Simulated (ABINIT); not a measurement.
# KF: infrared lines

Carobbiite (KF), cubic, space group Fm3̄m (No. 225); a = 5.158 Å. Zone-centre modes computed with LDA in ABINIT (a plane-wave cutoff of 925 eV and 6 × 6 × 6 k-points), at the computed lattice constants. Each line is drawn with a width of 12 cm⁻¹, chosen for the plot; the lines are those of transverse modes, and the longitudinal ones of polar modes lie higher.

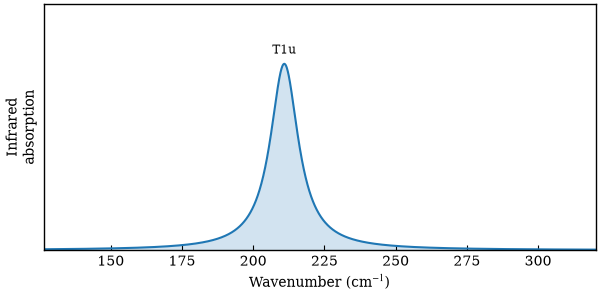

With two atoms in the primitive cell there are 3 optical modes. The two transverse ones lie at 210.9 cm⁻¹; the longitudinal one is lifted by its electric field. The vibrations raise the dielectric constant from 2.10 (electrons alone) to 5.43. By the Lyddane–Sachs–Teller relation the longitudinal partner of the single infrared mode then lies at 340 cm⁻¹.

Measured cost of this study's runs, whether or not they are used above (ABINIT, LDA, KF, 2 atoms, k-mesh 6×6×6, cutoff 34 Ha), on shared hosts:

| run | hardware | wall time |
| --- | --- | --- |
| single point | 2 MPI ranks of Intel Xeon at 2.70GHz | 16 s |
| zone-centre linear response | 2 MPI ranks of Intel Xeon at 2.70GHz | 13 min |
| zone-centre analysis | 1 thread of Intel Xeon at 2.70GHz | 0.76 s |

Each time is that of one step. Some steps read the files of earlier runs, which need not all be listed here.
